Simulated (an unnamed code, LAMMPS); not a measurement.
# Forces in amorphous In2O3 (395 atoms) up the ladder of functionals

Aim: see how levels and forces of amorphous In2O3 (395 atoms) change from semilocal to hybrid functionals, and at what cost.

Main program and level: unnamed code; Kohn-Sham DFT, PBE, PAW (set soft_1), plane waves.

## 1. The starting structure

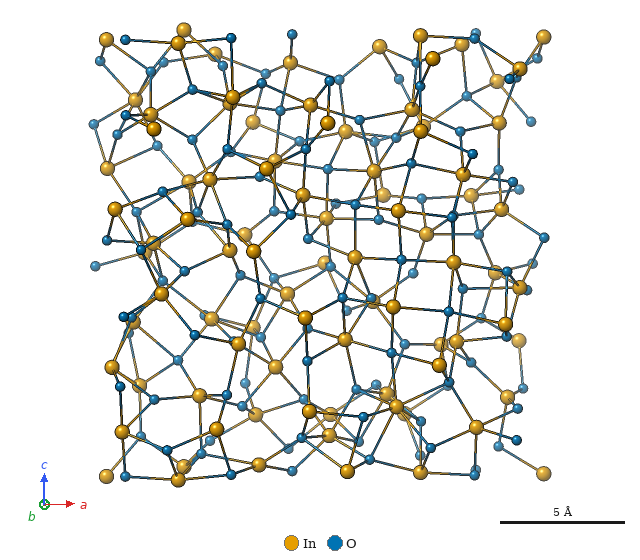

The cell as given, in part (indium orange, oxygen blue). Drawn is a slice 9 Å thick, seen along the normal of the ac plane. Bonds to atoms that aren't drawn are left out.

The cell holds 395 atoms: 158 In and 237 O. Cell: a = 17.783 Å, b = 17.783 Å, c = 17.783 Å, α = 90.0°, β = 90.0°, γ = 90.0°. 395 atoms (158 Sc, 237 O) placed at random at 3.63 g/cm³, melted at 5000 K for 10 ps at fixed volume with the Morse and Coulomb pair potential with partial charges (Pedone, Malavasi, Menziani, Cormack and Segre, J. Phys. Chem. B 110, 11780 (2006)). Quenched from 5000 K to 300 K at 200 K/ps and fixed volume, held 10 ps at zero pressure, then minimised at fixed cell. Then Sc was replaced by In and the cell scaled by 1.038 (the potential has no terms for the new elements, so the cell is a start for a DFT relaxation).

Limits known from the start: The quench rate of 200 K/ps is orders of magnitude faster than experiment, which tends to freeze in extra defects. The starting topology of bonds comes from the classical model, and needn't be the one that DFT or experiment would give. Sampling is at Γ alone, for a cell whose shortest periodic width is 18 Å.

## 2. Making the structure

A classical potential supplies the starting structure, since it reaches far longer times than DFT.

This step: classical MD, Morse and Coulomb pair potential with partial charges (Pedone, Malavasi, Menziani, Cormack and Segre, J. Phys. Chem. B 110, 11780 (2006)) (LAMMPS 22 Jul 2025 - Update 4).

The input, in.lmp:

```
# melt-quench of Sc158O237
units metal
atom_style charge
boundary p p p
region box block 0 17.0829 0 17.0829 0 17.0829
create_box 2 box
mass 1 44.9559   # Sc
mass 2 15.9990   # O
create_atoms 1 random 158 161599 NULL overlap 1.5 maxtry 2000
create_atoms 2 random 237 161606 NULL overlap 1.5 maxtry 2000
pair_style hybrid/overlay pedone 5.5 coul/long 8.0
pair_coeff * * coul/long
pair_coeff 1 2 pedone 0.000333 3.144445 3.200000 2.6   # Sc-O
pair_coeff 2 2 pedone 0.042395 1.379316 3.618701 22   # O-O
set type 1 charge 1.8
set type 2 charge -1.2
kspace_style pppm 1.0e-4
neigh_modify delay 0 every 1 check yes
thermo_style custom step time temp pe press density
thermo_modify norm yes
timestep 0.002
thermo 100
min_style cg
minimize 1e-4 1e-4 200 2000
reset_timestep 0
velocity all create 5000 161600 mom yes dist gaussian
fix lim all nve/limit 0.05
fix lan all langevin 5000 5000 0.2 161601 zero yes
thermo 500
run 1000 post no
unfix lim
unfix lan
thermo 833
fix md all nvt temp 5000 5000 0.2
run 5000 post no
unfix md
thermo 1175
fix md all nvt temp 5000 300 0.2
run 11750 post no
unfix md
thermo 1666
fix md all npt temp 300 300 0.2 iso 0 0 2
run 5000 post no
unfix md
thermo 100
min_style cg
minimize 0 1e-3 2000 20000
write_dump all custom glass.dump id type xs ys zs modify sort id
```

Started as:

```bash
$ lmp -in in.lmp -log none -nocite
```

Numbers of over 12 decimals in the logs are rounded to 6 here.

What it wrote:

```text
LAMMPS (22 Jul 2025 - Update 4)
Created orthogonal box = (0 0 0) to (17.0829 17.0829 17.0829)
Created 158 atoms
Created 237 atoms
PPPM initialization ...
  G vector (1/distance) = 0.37838993
  grid = 18 18 18
  estimated relative force accuracy = 6.3718806e-05
   Step          Time           Temp          PotEng         Press         Density
         0   0              0              2.7264285      1520912.9      3.6289696
       100   0.2            0             -11.170155      59515.086      3.6289696
       113   0.226          0             -11.193286      49736.83       3.6289696
[... 39 lines left out ...]
     21658   43.316         303.2836      -11.275582     -1235.8075      3.5792433
     22750   45.5           302.99989     -11.279096     -1242.6745      3.5976196
   Step          Time           Temp          PotEng         Press         Density
     22750   45.5           302.99989     -11.279097     -1243.6731      3.5976196
     22771   45.542         302.99989     -11.316277     -6667.1235      3.5976196
Minimization stats:
  Stopping criterion = linesearch alpha is zero
  Energy initial, next-to-last, final =
     -11.2790969053792  -11.3162766782313  -11.3162766782313
  Force two-norm initial, final = 22.460089 0.66064881
  Iterations, force evaluations = 21 71
```

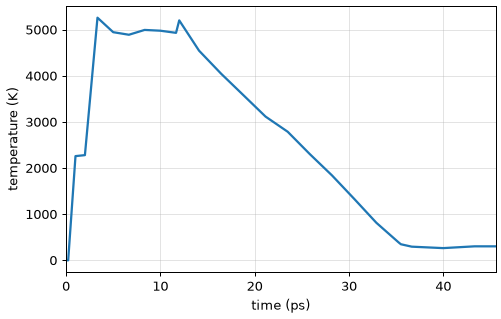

Temperature against time.

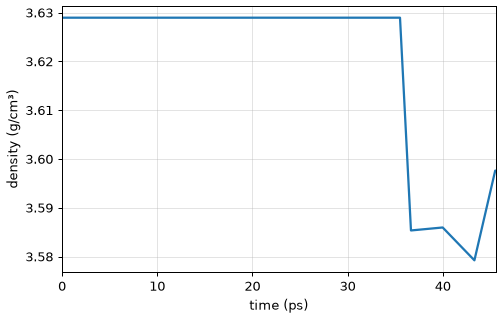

Density, plotted against time.

## 3. Plane-wave single point

The first run fixes the reference, at a cutoff of 420 eV.

The input, input.yaml:

```yaml
crystal:
  lattice:
    - [17.78341, 0.0, 0.0]
    - [0.0, 17.78341, 0.0]
    - [0.0, 0.0, 17.78341]
  atoms:
    - { symbol: In, position: [0.09653, 0.64274, 0.18872] }
    - { symbol: In, position: [0.33188, 0.27589, 0.52715] }
    - { symbol: In, position: [0.01836, 0.42431, 0.25043] }
    - { symbol: In, position: [0.8085, 0.45442, 0.30195] }
    - { symbol: In, position: [0.98443, 0.09254, 0.34818] }
    - { symbol: In, position: [0.01586, 0.57169, 0.98785] }
    - { symbol: In, position: [0.73299, 0.11212, 0.0797] }
    - { symbol: In, position: [0.64282, 0.11077, 0.58029] }
    - { symbol: In, position: [0.63278, 0.9279, 0.67108] }
    - { symbol: In, position: [0.30305, 0.3585, 0.30786] }
    - { symbol: In, position: [0.51959, 0.48883, 0.08555] }
    - { symbol: In, position: [0.40258, 0.58895, 0.7061] }
    - { symbol: In, position: [0.79303, 0.82344, 0.24064] }
    - { symbol: In, position: [0.61551, 0.90068, 0.44927] }
    - { symbol: In, position: [0.54878, 0.31305, 0.01831] }
    - { symbol: In, position: [0.24722, 0.27615, 0.12028] }
    - { symbol: In, position: [0.90841, 0.28478, 0.35584] }
    - { symbol: In, position: [0.22227, 0.47786, 0.17946] }
    - { symbol: In, position: [0.63106, 0.10051, 0.36555] }
    - { symbol: In, position: [0.08793, 0.65633, 0.84199] }
    - { symbol: In, position: [0.48511, 0.93534, 0.33786] }
    - { symbol: In, position: [0.80267, 0.13104, 0.45098] }
    - { symbol: In, position: [0.02068, 0.35812, 0.61823] }
    - { symbol: In, position: [0.9152, 0.51209, 0.59903] }
    - { symbol: In, position: [0.62671, 0.59119, 0.38294] }
    - { symbol: In, position: [0.84853, 0.37898, 0.1119] }
    - { symbol: In, position: [0.92498, 0.20309, 0.0058] }
    - { symbol: In, position: [0.11659, 0.92299, 0.40023] }
    - { symbol: In, position: [0.26746, 0.8937, 0.91386] }
    - { symbol: In, position: [0.56731, 0.63236, 0.7687] }
    - { symbol: In, position: [0.93784, 0.83215, 0.47209] }
    - { symbol: In, position: [0.43092, 0.58676, 0.40176] }
    [... 357 atom lines left out ...]
    - { symbol: O, position: [0.26884, 0.79041, 0.84203] }
    - { symbol: O, position: [0.59348, 0.04099, 0.6968] }
    - { symbol: O, position: [0.29152, 0.88398, 0.50163] }
    - { symbol: O, position: [0.0937, 0.88084, 0.60614] }
    - { symbol: O, position: [0.39771, 0.85516, 0.74715] }
    - { symbol: O, position: [0.46841, 0.58663, 0.16022] }
kpoints:
  mp_grid: { grid: [1, 1, 1] }
hamiltonian:
  xc: pbe
  pseudopotentials: { kind: paw, paw: { folder: soft_1 } }
scf:
  occupations: { method: gaussian, width: 0.025 }
output:
  forces: true
  stress: true
  populations: true
  dos:
    method: { smearing: { sigma: 0.08 } }
    de: 0.1
    projected: { site_lists: { In: [In], O: [O] } }
  eigenvalues: true
  write_density: true
  write_potential: true
  volumetric_format: npy
```

Started as:

```bash
$ dft run input.yaml --threads 32 --pin off --max-ram 143360MiB --backend cuda --events-out ev --progress --plain --runs-dir out
```

What it wrote:

```text
Engine: dft, aarch64-unknown-linux-gnu
Pseudopotentials: kind: paw
Pseudopotential: In, paw, valence charge 13, recommended cutoff 420 eV (normal), soft_1/In.paw
Pseudopotential: O, paw, valence charge 6, recommended cutoff 420 eV (normal), soft_1/O.paw
[... 5 lines on functional and potentials left out ...]
device memory: the entry about to start is reckoned to put 25.1 GiB on a device that reports 182.5 GiB free
GPU FFT provider: cuFFT
GPU libraries: cuBLAS 13.8.1, cuFFT 12.4.0, cuSOLVER 12.3.2
GPU matrix products: emulated (plane waves: as basis.precision tells), large ones in fixed point in workspaces of 1.00 GiB
Crystal: 395 atoms, lattice volume = 5623.998 Å³
Basis set: ecut = 420 eV, 110003 PW (Γ), exchange–correlation on 240×240×240 points (8 copies of the dense FFT grid, shifted against one another)
Bands: 2133, of which v1, the nominal top of the filled ones, is band 1738 counted from 1 (1737 counted from 0)
Symmetry: 1 space group operations
Space group: P1 (ITA 1), of the structure as read, at distance tolerance 1.8e-4 Å
k-points: 1
[... 5 lines on functional and potentials left out ...]
Initial density: superposition of atomic densities (chi_scale 0.1, normalization cell, long waves kept (reshape's long-wave potential 0.10 eV rms))
Initial wavefunctions: pseudopotential atomic-orbital guess
GPU buffer pool allocated for 1728000 grid points (all kernels)
GPU transforms: local potential and band sums: pruned to the plane-wave sphere, on 120×120×120
Functional: x = pbe(κ = 0.804, μ = 0.219515), c = pbe(β = 0.066725)
SCF iter   1: F=—  HF=-1018958.152462 eV  |F-HF|=—  |Δ(HF+E_count)|=         —  Δρ=6.22e-2  dr2=1.62e2  ethr=3.10e-3  ⟨swp⟩=6.0  Hψ=7895  notcnv=0
preconditioner: auto → Resta (q_TF=auto, 2.518 Å⁻¹)  ε∞=4.3  [insulator: Δε(μ)=0.338 eV  Ē_g=16.055 eV  σ=0.025 eV  W_gap=1.00  n_scr=1502 (ndim 8)  ℏωp=29.2 eV  f_vac=0.016  D(μ)=0.00/eV (n_scr^D=0)  ε∞_Penn≈4.3]
SCF iter   2: F=—  HF=-1018923.973023 eV  |F-HF|=—  |Δ(HF+E_count)|=    3.42e1  Δρ=3.12e-2  dr2=4.02e1  ethr=3.10e-3  ⟨swp⟩=3.0  Hψ=4198  notcnv=0  defer=388
preconditioner: auto → LDOS  [insulator: Δε(μ)=0.044 eV  Ē_g=15.737 eV  σ=0.025 eV  W_gap=0.78  n_scr=1502 (ndim 8)  ℏωp=29.2 eV  f_vac=0.021  D(μ)=42.17/eV (n_scr^D=146)  ε∞_Penn≈4.4  β→1.0]
SCF iter   3: F=—  HF=-1018917.606929 eV  |F-HF|=—  |Δ(HF+E_count)|=    6.37e0  Δρ=2.18e-2  dr2=3.26e1  ethr=1.16e-3  ⟨swp⟩=2.0  Hψ=3359  notcnv=0  defer=388
SCF iter   4: F=—  HF=-1018915.110394 eV  |F-HF|=—  |Δ(HF+E_count)|=    2.50e0  Δρ=5.49e-3  dr2=1.59e0  ethr=9.39e-4  ⟨swp⟩=2.0  Hψ=3489  notcnv=0  defer=388
SCF iter   5: F=—  HF=-1018915.173406 eV  |F-HF|=—  |Δ(HF+E_count)|=   6.30e-2  Δρ=4.57e-3  dr2=1.17e0  ethr=4.56e-5  ⟨swp⟩=2.0  Hψ=4197  notcnv=0  defer=388
SCF iter   6: F=—  HF=-1018914.990672 eV  |F-HF|=—  |Δ(HF+E_count)|=   1.83e-1  Δρ=1.19e-3  dr2=1.00e-1  ethr=3.37e-5  ⟨swp⟩=2.0  Hψ=3486  notcnv=0  defer=388
SCF iter   7: F=—  HF=-1018915.004291 eV  |F-HF|=—  |Δ(HF+E_count)|=   1.36e-2  Δρ=8.76e-4  dr2=6.76e-2  ethr=2.89e-6  ⟨swp⟩=2.0  Hψ=3482  notcnv=0  defer=388
SCF iter   8: F=—  HF=-1018915.015020 eV  |F-HF|=—  |Δ(HF+E_count)|=   1.07e-2  Δρ=6.44e-4  dr2=4.10e-2  ethr=1.94e-6  ⟨swp⟩=2.0  Hψ=3465  notcnv=0  defer=388
SCF iter   9: F=—  HF=-1018914.977295 eV  |F-HF|=—  |Δ(HF+E_count)|=   3.77e-2  Δρ=3.87e-4  dr2=1.49e-2  ethr=1.18e-6  ⟨swp⟩=2.0  Hψ=3460  notcnv=0  defer=388
SCF iter  10: F=—  HF=-1018914.988245 eV  |F-HF|=—  |Δ(HF+E_count)|=   1.10e-2  Δρ=3.93e-4  dr2=1.51e-2  ethr=4.30e-7  ⟨swp⟩=2.0  Hψ=3460  notcnv=0  defer=388
[...]
SCF iter  14: F=—  HF=-1018914.975607 eV  |F-HF|=—  |Δ(HF+E_count)|=   1.19e-2  Δρ=5.61e-5  dr2=2.99e-4  ethr=9.85e-8  ⟨swp⟩=2.0  Hψ=1753  notcnv=0  defer=388
SCF iter  15: F=—  HF=-1018914.987589 eV  |F-HF|=—  |Δ(HF+E_count)|=   1.20e-2  Δρ=3.14e-5  dr2=1.08e-4  ethr=8.60e-9  ⟨swp⟩=2.0  Hψ=3833  notcnv=0  defer=388
SCF iter  16: F=—  HF=-1018914.987578 eV  |F-HF|=—  |Δ(HF+E_count)|=   1.06e-5  Δρ=2.83e-5  dr2=7.64e-5  ethr=3.10e-9  ⟨swp⟩=2.0  Hψ=3285  notcnv=0  defer=388
SCF iter  17: F=—  HF=-1018914.987896 eV  |F-HF|=—  |Δ(HF+E_count)|=   3.18e-4  Δρ=1.86e-5  dr2=3.02e-5  ethr=2.20e-9  ⟨swp⟩=2.0  Hψ=3479  notcnv=0  defer=388
SCF iter  18: F=—  HF=-1018914.987896 eV  |F-HF|=—  |Δ(HF+E_count)|=   6.56e-7  Δρ=7.82e-6  dr2=5.97e-6  ethr=8.68e-10  ⟨swp⟩=2.0  Hψ=3479  notcnv=0  defer=388
SCF iter  19: F=—  HF=-1018914.987895 eV  |F-HF|=—  |Δ(HF+E_count)|=   3.51e-7  Δρ=4.33e-6  dr2=1.65e-6  ethr=1.72e-10  ⟨swp⟩=2.0  Hψ=3479  notcnv=0  defer=388
SCF iter  20: F=—  HF=-1018914.987895 eV  |F-HF|=—  |Δ(HF+E_count)|=   2.06e-7  Δρ=2.97e-6  dr2=7.70e-7  ethr=4.76e-11  ⟨swp⟩=2.0  Hψ=3479  notcnv=0  defer=388
SCF iter  21: F=—  HF=-1018914.987895 eV  |F-HF|=—  |Δ(HF+E_count)|=   3.38e-9  Δρ=1.75e-6  dr2=3.10e-7  ethr=2.22e-11  ⟨swp⟩=2.0  Hψ=3461  notcnv=0  defer=388
SCF iter  22: F=—  HF=-1018914.987895 eV  |F-HF|=—  |Δ(HF+E_count)|=   2.31e-8  Δρ=1.11e-6  dr2=1.30e-7  ethr=8.92e-12  ⟨swp⟩=2.0  Hψ=3461  notcnv=0  defer=388
SCF iter  23: F=-1018914.987895 eV  HF=-1018914.987895 eV  |F-HF|=5.52e-8  |Δ(HF+E_count)|=   1.26e-8  Δρ=8.83e-7  dr2=6.82e-8  ethr=2.88e-12  ⟨swp⟩=15.0  Hψ=14743  notcnv=0
SCF 1 converged in 23 iterations: F = -1018914.987895 eV  dr2 = 6.82e-8
  greatest PAW one-centre occupation: 0.991 electrons in one spin orbital (limit 2), on the In atom at site 40 (counted from 0), in its partial waves of l = 2
SCF converged after 23 iterations
Free energy (F): -1018914.987895 eV
Harris-Foulkes:  -1018914.987895 eV  (|F-HF|=5.52e-8)
Internal energy: -1018914.983860 eV  (E = F + TS)
E sigma→0 (E₀):  -1018914.985878 eV
Entropy (-TS):   -0.004035 eV (-0.010 meV/atom)
Fermi energy:    7.950768 eV
--- Per-component energies (eV) ---
  E_band       = -4191.261208
  E_kinetic    = 74390.491015
  E_local      = -251153.623233  (includes V_loc(G=0)·N_el)
  E_nonlocal   = 64444.536789
  E_hartree    = 99172.414124
  E_xc         = -39160.504562
  E_vxc        = -35322.938071  (∫ρ·V_xc dr)
  E_paw        = -704256.557539  (= ΣΔE_a)
  E_vpaw       = -54894.751923  (= ΣTr[D̂ρ^β])
  E_aug_tail   = 0.192440  (compensation charges beyond the density's cutoff)
  E_ewald      = -262351.932894
  E_smearing   = -0.004035  (= −TS)
  E_closure    = -0.000000  (closes the sum)
  Σ components = -1018914.987895   (vs F -1018914.987895, Δ=0.00e0)
--- Forces (eV/Å), atoms counted from 1 ---
[... 395 lines of forces left out ...]
  max |Σ_I F_I| component: 2.87e-5 eV/Å
--- Stress (GPa, compression-positive) ---
       -1.933043      -0.043899       0.008331
       -0.043899      -1.715884       0.002146
        0.008331       0.002146      -1.631843
  P = ⅓ Tr σ = -1.7603 GPa (-17.603 kbar)
--- Band table (eV) ---
[... left out ...]
--- Löwdin populations: 395 sites ---
  site symbol       q [e]
[... 395 lines, one an atom, left out ...]
  spilling = 0.003367 (of n_electrons = 3476.000000)
```

It took 9 s on 1 × NVIDIA GB200 with 32 threads of Arm Neoverse V2, shared host; peak memory 3.5 GiB; 27 s of CPU time.

That memory is the host's; the program planned up to 25.1 GiB on the GPU. Forces of this run were stored rounded, and per-atom blocks of the log weren't kept.

The run gave:

```yaml
free_energy: -1018914.9879 eV
free_energy_per_atom: -2579.5316 eV/atom
scf_cycles: 23
pressure: -1.76 GPa
r_m_s_force_component: 0.2616 eV/Å
longest_force: 1.293 eV/Å
fermi_energy: 7.951 eV
levels_partly_filled_by_over_2_per_cent: 2
spilling_of_the_projection: 0.003367
```

The r.m.s. force component of 0.26 eV/Å and the pressure of -1.8 GPa set the scale for the differences below.

## 4. Functional r2SCAN (500 eV)

The meta-GGA r2SCAN uses the kinetic energy density as well as the density and its gradient. Besides, the cutoff goes from 420 to 500 eV.

This step: Kohn-Sham DFT, r2SCAN, PAW (set soft_1), plane waves (unnamed code).

Changes to input.yaml since step 3:

```diff
@@ -10,3 +10,3 @@
 hamiltonian:
-  xc: pbe
+  xc: r2scan
   pseudopotentials: { kind: paw, paw: { folder: soft_1 } }
@@ -23,4 +23 @@
   eigenvalues: true
-  write_density: true
-  write_potential: true
-  volumetric_format: npy
```

What it wrote:

```text
[...]
GPU FFT provider: cuFFT
GPU libraries: cuBLAS 13.8.1, cuFFT 12.4.0, cuSOLVER 12.3.2
[...]
Crystal: 395 atoms, lattice volume = 5623.998 Å³
Basis set: ecut = 500 eV, 143065 PW (Γ), exchange–correlation on 540×540×540 points (64 copies of the dense FFT grid, shifted against one another)
Bands: 2133, of which v1, the nominal top of the filled ones, is band 1738 counted from 1 (1737 counted from 0)
Symmetry: 1 space group operations
[...]
k-points: 1
[...]
GPU buffer pool allocated for 2460375 grid points (all kernels)
[...]
SCF iter   1: F=—  HF=-1021494.274923 eV  |F-HF|=—  |Δ(HF+E_count)|=         —  Δρ=6.89e-2  dr2=2.02e2  dr2_τ=1.57e1  ethr=3.10e-3  ⟨swp⟩=6.0  Hψ=7972  notcnv=0  defer=6
[...]
SCF iter  13: F=—  HF=-1021463.541032 eV  |F-HF|=—  |Δ(HF+E_count)|=   1.54e-7  Δρ=1.70e-6  dr2=1.54e-7  dr2_τ=1.53e-8  ethr=2.88e-12  ⟨swp⟩=11.0  Hψ=10566  notcnv=0
SCF iter  14: F=-1021463.541032 eV  HF=-1021463.541032 eV  |F-HF|=3.38e-9  |Δ(HF+E_count)|=   2.07e-8  Δρ=4.13e-7  dr2=1.08e-8  dr2_τ=1.02e-9  ethr=2.88e-12  ⟨swp⟩=3.0  Hψ=5412  notcnv=0
SCF 1 converged in 14 iterations: F = -1021463.541032 eV  dr2 = 1.08e-8
[...]
SCF converged after 14 iterations
Free energy (F): -1021463.541032 eV
[...]
Internal energy: -1021463.541032 eV  (E = F + TS)
E sigma→0 (E₀):  -1021463.541032 eV
Fermi energy:    7.884449 eV
[...]
Σ components = -1021463.541032   (vs F -1021463.541032, Δ=0.00e0)
--- Forces (eV/Å), atoms counted from 1 ---
[... 395 lines of forces left out ...]
  max |Σ_I F_I| component: 1.42e-4 eV/Å
--- Stress (GPa, compression-positive) ---
       -7.718324      -0.005000       0.004754
       -0.005000      -7.416264      -0.023933
        0.004754      -0.023933      -7.280502
  P = ⅓ Tr σ = -7.4717 GPa (-74.717 kbar)
--- Band table (eV) ---
[... left out ...]
--- Löwdin populations: 395 sites ---
  site symbol       q [e]
[... 395 lines, one an atom, left out ...]
  spilling = 0.003700 (of n_electrons = 3476.000000)
```

Elapsed: 13 s, on 1 × NVIDIA GB200 with 32 threads; peak memory 4.1 GiB.

That memory is the host's; the program planned up to 32.4 GiB on the GPU.

Forces differ from the reference by 62 meV/Å r.m.s., 24 % of their size; the pressure by -5.7 GPa. It took 13 s and 14 cycles; the reference's time can't be set against it, since the two runs asked for unlike analyses.

## 5. Functional LDA

LDA has no gradient correction and tends to overbind. Besides, the PAW files stay those made for the reference's functional, with frozen core and local potential made anew for this one.

This step: Kohn-Sham DFT, LDA, PAW (set soft_1), plane waves (unnamed code).

Changes to input.yaml since step 4:

```diff
@@ -10,4 +10,4 @@
 hamiltonian:
-  xc: r2scan
-  pseudopotentials: { kind: paw, paw: { folder: soft_1 } }
+  xc: lda
+  pseudopotentials: { kind: paw, paw: { folder: soft_1 }, xc_functional: pbe }
 scf:
```

What it wrote:

```text
[...]
GPU FFT provider: cuFFT
GPU libraries: cuBLAS 13.8.1, cuFFT 12.4.0, cuSOLVER 12.3.2
[...]
Crystal: 395 atoms, lattice volume = 5623.998 Å³
Basis set: ecut = 420 eV, 110003 PW (Γ)
Bands: 2133, of which v1, the nominal top of the filled ones, is band 1738 counted from 1 (1737 counted from 0)
Symmetry: 1 space group operations
[...]
k-points: 1
[...]
GPU buffer pool allocated for 1728000 grid points (all kernels)
[...]
SCF iter   1: F=—  HF=-993842.766604 eV  |F-HF|=—  |Δ(HF+E_count)|=         —  Δρ=5.79e-2  dr2=1.27e2  ethr=3.10e-3  ⟨swp⟩=6.0  Hψ=7903  notcnv=0
[...]
SCF iter  26: F=—  HF=-993800.854869 eV  |F-HF|=—  |Δ(HF+E_count)|=   3.05e-8  Δρ=1.31e-6  dr2=1.35e-7  ethr=8.70e-12  ⟨swp⟩=2.0  Hψ=3459  notcnv=0  defer=388
SCF iter  27: F=-993800.854869 eV  HF=-993800.854869 eV  |F-HF|=5.74e-8  |Δ(HF+E_count)|=   1.54e-8  Δρ=8.99e-7  dr2=6.40e-8  ethr=2.88e-12  ⟨swp⟩=11.0  Hψ=7833  notcnv=0
SCF 1 converged in 27 iterations: F = -993800.854869 eV  dr2 = 6.40e-8
[...]
SCF converged after 27 iterations
Free energy (F): -993800.854869 eV
[...]
Internal energy: -993800.840069 eV  (E = F + TS)
E sigma→0 (E₀):  -993800.847469 eV
Entropy (-TS):   -0.014800 eV (-0.037 meV/atom)
Fermi energy:    7.434969 eV
[...]
Σ components = -993800.854869   (vs F -993800.854869, Δ=0.00e0)
--- Forces (eV/Å), atoms counted from 1 ---
[... 395 lines of forces left out ...]
  max |Σ_I F_I| component: 2.27e-4 eV/Å
--- Stress (GPa, compression-positive) ---
      -11.625603      -0.006696      -0.014812
       -0.006696     -11.258163      -0.019830
       -0.014812      -0.019830     -11.112282
  P = ⅓ Tr σ = -11.3320 GPa (-113.320 kbar)
--- Band table (eV) ---
[... left out ...]
--- Löwdin populations: 395 sites ---
  site symbol       q [e]
[... 395 lines, one an atom, left out ...]
  spilling = 0.003420 (of n_electrons = 3476.000000)
```

Run time: 10 s. Hardware: 1 × NVIDIA GB200 with 32 threads; peak memory 3.5 GiB; 24 s of CPU time.

That memory is the host's; the program planned up to 25.2 GiB on the GPU.

Keys that differ from the reference: hamiltonian.pseudopotentials.xc_functional = "pbe" and hamiltonian.xc = "lda".

Forces differ from the reference by 110 meV/Å r.m.s., 42 % of their size; the pressure by -9.6 GPa.

(Continued in part 2 of 3.)

[Logs are printed without paths, hosts, clocks, repeated set-up lines and the standing remarks that a program may print on its own settings, such as how far it seeks lower states.]

[Hosts, paths, dates, database ids (printed as entryN), source tags and the programs' standing remarks are cut or masked in the printed files.]
